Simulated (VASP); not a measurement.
# MgS (Niningerite): which input changes matter, part 3 of 3

Aim: change the input of a sound run on MgS (Niningerite) piece by piece and see what each change does. All runs use PBE. The start is a cell from a database of measured crystal structures.

VASP 6.6.1, plane waves and PAW; the level of theory is named at each step.

So far. Step 6 (Relaxing cell and atoms (PBE), changed input): It ends with forces that vanish by symmetry and a pressure of 0.91 GPa. Step 8 (Total energy, forces and stress (PBE), changed input): Energy and pressure equal those of the reference run, within 0.01 meV an atom and 0.01 GPa.

## 9. Full relaxation (PBE)

Level of this step: PBE; plane waves and PAW (Mg, S) (VASP).

Properties are meant for the cell that this level of theory prefers, so cell and atoms are relaxed first (ISIF = 3) until forces and stress are small; EDIFFG sets the threshold.

The input, INCAR:

```
SYSTEM = MgS
PREC = Accurate
ENCUT = 400
EDIFF = 1E-06
NELM = 100
ISMEAR = -1
SIGMA = 0.05
LREAL = .FALSE.
ALGO = Normal
GGA = PE
NBANDS = 10
LORBIT = 11
LWAVE = .FALSE.
LCHARG = .FALSE.
KPAR = 2
IBRION = 2
NSW = 60
ISIF = 3
EDIFFG = -0.01
```

The input, POSCAR:

```
MgS
1.0
    0.0000000000      2.6016500000      2.6016500000
    2.6016500000      0.0000000000      2.6016500000
    2.6016500000      2.6016500000      0.0000000000
Mg S
1 1
Direct
    0.0000000000      0.0000000000      0.0000000000
    0.5000000000      0.5000000000      0.5000000000
```

The input, KPOINTS:

```
Automatic mesh
0
Gamma
6 6 6
0 0 0
```

Potentials, in the order of the species: Mg and S (PBE family, release 64).

Launch:

```bash
mpirun -np 2 vasp_std
```

The log of the run:

```text
[... set-up lines as in an earlier step ...]
 entering main loop
       N       E                     dE             d eps       ncg     rms          rms(c)
[... 12 cycles as in an earlier step ...]
   1 F= -.84988626E+01 E0= -.84988626E+01  d E =-.849886E+01
 curvature:   0.00 expect dE= 0.000E+00 dE for cont linesearch  0.000E+00
 trial: gam= 0.00000 g(F)=  0.264E-63 g(S)=  0.285E-02 ort = 0.000E+00 (trialstep = 0.100E+01)
 search vector abs. value=  0.285E-02
 bond charge predicted
       N       E                     dE             d eps       ncg     rms          rms(c)
DAV:   1    -0.850570761858E+01   -0.68449E-02   -0.11102E-01   322   0.179E+00    0.596E-01
DAV:   2    -0.850056196436E+01    0.51457E-02   -0.13274E-02   348   0.525E-01    0.205E-01
DAV:   3    -0.850001038052E+01    0.55158E-03   -0.31840E-03   342   0.271E-01    0.142E-01
DAV:   5    -0.849997802774E+01    0.24227E-04   -0.13858E-05   334   0.255E-02    0.167E-02
DAV:   6    -0.849997837957E+01   -0.35183E-06   -0.22942E-07   182   0.372E-03
   2 F= -.84999784E+01 E0= -.84999784E+01  d E =-.111577E-02
 trial-energy change:   -0.001116  1 .order   -0.001124   -0.002853    0.000605
 step:   0.8230(harm=  0.8249)  dis= 0.00000  next Energy=    -8.500032 (dE=-0.117E-02)
 bond charge predicted
       N       E                     dE             d eps       ncg     rms          rms(c)
DAV:   1    -0.850020990020E+01   -0.23187E-03   -0.34812E-03   324   0.318E-01    0.107E-01
DAV:   2    -0.850004698683E+01    0.16291E-03   -0.41553E-04   346   0.927E-02    0.362E-02
DAV:   3    -0.850002972878E+01    0.17258E-04   -0.10059E-04   342   0.482E-02    0.266E-02
DAV:   4    -0.850002977187E+01   -0.43089E-07   -0.73225E-07   252   0.633E-03
   3 F= -.85000298E+01 E0= -.85000298E+01  d E =-.116716E-02
 curvature:  -0.41 expect dE=-0.457E-07 dE for cont linesearch -0.457E-07
 trial: gam=-0.00619 g(F)=  0.166E-61 g(S)=  0.111E-06 ort = 0.178E-04 (trialstep = 0.965E+00)
 search vector abs. value=  0.104E-09
 reached required accuracy - stopping structural energy minimisation
```

Elapsed: 2.6 s, on 2 MPI ranks of Intel Xeon 6975P-C (Granite Rapids), shared host; peak memory 0.24 GiB.

OUTCAR, selected parts (step 9):

```text
   NELECT =       8.0000    total number of electrons

 E-fermi :   4.6898

 k-point     1 :       0.0000    0.0000    0.0000
  band No.  band energies     occupation
      1      -8.9773      2.00000
      2       3.6233      2.00000
      3       3.6233      2.00000
      4       3.6233      2.00000
      5       7.2402      0.00000
      6      11.5836      0.00000
      7      11.5836      0.00000
      8      11.5836      0.00000
      9      13.9588      0.00000
    ...

  Total        0.0012374      0.0012374      0.0012374     -0.0000000     -0.0000000      0.0000000
  in kB        0.0556314      0.0556314      0.0556314     -0.0000000     -0.0000000      0.0000000
  external PRESSURE =       0.0556314 kB  Pullay stress =       0.0000000 kB

 POSITION                                       TOTAL-FORCE (eV/Angst)
 -----------------------------------------------------------------------------------
      0.00000      0.00000     -0.00000        -0.000000      0.000000     -0.000000
      2.61190      2.61190      2.61190         0.000000     -0.000000      0.000000
 -----------------------------------------------------------------------------------
    total drift:                               -0.000000     -0.000000      0.000000

  FREE ENERGIE OF THE ION-ELECTRON SYSTEM (eV)
  ---------------------------------------------------
  free  energy   TOTEN  =        -8.5000297719 eV

  energy  without entropy=       -8.5000297718  energy(sigma->0) =       -8.50002977

[... 8 parts as in an earlier step ...]

[... 10 further parts left out ...]
```

Relaxation path:

```
step  energy less that of the first step (eV)  largest force (eV/Å)  pressure (GPa)  volume (Å³)
   1                                   0.0000                0.0000            0.90        35.22
   2                                  -0.0011                0.0000           -0.19        35.73
   3                                  -0.0012                0.0000            0.01        35.64
```

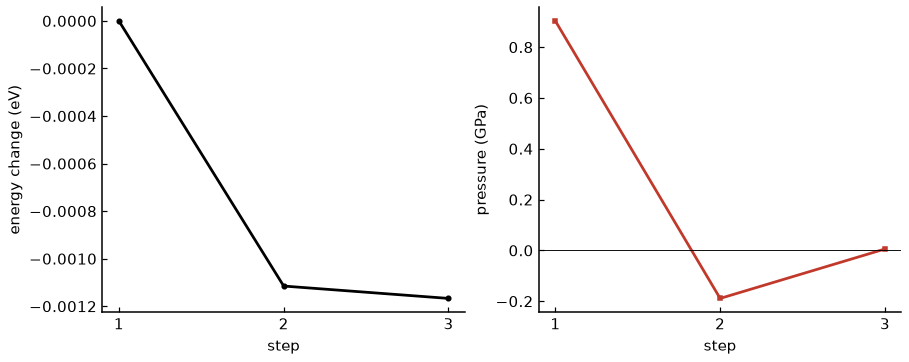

Energy and pressure along the relaxation.

```
conventional cell, symmetrised  before  after  change
                         a (Å)   5.203  5.224  +0.4 %
                         b (Å)   5.203  5.224  +0.4 %
                         c (Å)   5.203  5.224  +0.4 %
              volume (Å³/atom)   17.61  17.82  +1.2 %
```

Final coordinates:

```cif
data_structure
_symmetry_space_group_name_H-M 'P 1'
_symmetry_Int_Tables_number 1
_cell_length_a 3.6938
_cell_length_b 3.6938
_cell_length_c 3.6938
_cell_angle_alpha 60.000
_cell_angle_beta 60.000
_cell_angle_gamma 60.000
_cell_volume 35.64
loop_
_atom_site_label
_atom_site_type_symbol
_atom_site_fract_x
_atom_site_fract_y
_atom_site_fract_z
_atom_site_occupancy
Mg1 Mg 0.00000 0.00000 0.00000 1
S2 S 0.50000 0.50000 0.50000 1
```

This step gave:

* free energy (TOTEN): -8.500 eV
* Fermi energy: 4.690 eV
* pressure: 0.005563 GPa
* SCF cycles over all ionic steps: 22
* gap on the k-mesh: 2.748 eV
* least direct gap on the k-mesh: 3.617 eV

It ends with forces that vanish by symmetry and a pressure of 0.01 GPa.

## 10. The runs together

| changed | job | ended | energy (meV/atom) | pressure (GPa) | volume (%) |
| --- | --- | --- | --- | --- | --- |
| ALGO = Fast, MAXMIX = 5, ENCUT = 600 | single point | converged | -0.36 | +0.01 | - |
| LDAU = True, LDAUTYPE = 2, LDAUL = 2 2 2 2 2, LDAUU = 4 | single point | refused | - | - | - |
| PREC = High, ENCUT = 350 | single point | converged | +0.05 | +0.01 | - |
| ISMEAR = 2, SIGMA = 0.005, ENCUT = 700, PSTRESS = 10 | relaxation | converged | - | - | -1.2 |
| k = 1×1×1 | relaxation | converged | - | - | +165.6 |
| EDIFF = 1e-08, ALGO = Fast | single point | converged | +0.00 | +0.00 | - |

## 11. Results

```yaml
algo_fast_maxmix_5_encut_600_single_point: converged, -0.36 meV/atom
ldau_true_ldautype_2_ldaul_2_2_2_2_2_ldauu_4_single_point: refused
prec_high_encut_350_single_point: converged, +0.05 meV/atom
ismear_2_sigma_0p005_encut_700_pstress_10_relaxation: converged, volume -1.2 %
k_1x1x1_relaxation: converged, volume +165.6 %
ediff_1e_08_algo_fast_single_point: converged, +0.00 meV/atom
```

Changes that show themselves, by a stop, a warning or no convergence: LDAU = True, LDAUTYPE = 2, LDAUL = 2 2 2 2 2, LDAUU = 4 (where several settings stand together, the step names the one at fault, if it is known). Changes that converge quietly and move the result by over 10 meV an atom or 1 % in volume: k = 1×1×1. Changes that hold a target pressure, which moves the volume as a physical condition: ISMEAR = 2, SIGMA = 0.005, ENCUT = 700, PSTRESS = 10. Changes with no effect beyond 1 meV an atom and 0.1 GPa here: ALGO = Fast, MAXMIX = 5, ENCUT = 600; PREC = High, ENCUT = 350; EDIFF = 1e-08, ALGO = Fast. Differences of single points are from the reference run, and of volumes from the sound relaxation.

[Lines on the potential files, build, host, timing and source positions are cut from VASP's logs without a mark.]

[Logs are printed without paths, hosts, clocks, repeated set-up lines and the standing remarks that a program may print on its own settings, such as how far it seeks lower states.]

[Hosts, paths, dates, database ids (printed as entryN), source tags and the programs' standing remarks are cut or masked in the printed files.]

[A measured line is paired with the nearest computed mode of its activity, which favours agreement.]

[In band tables of VASP the shares of atoms and orbitals are scaled to a sum of 1 inside the atoms' spheres.]
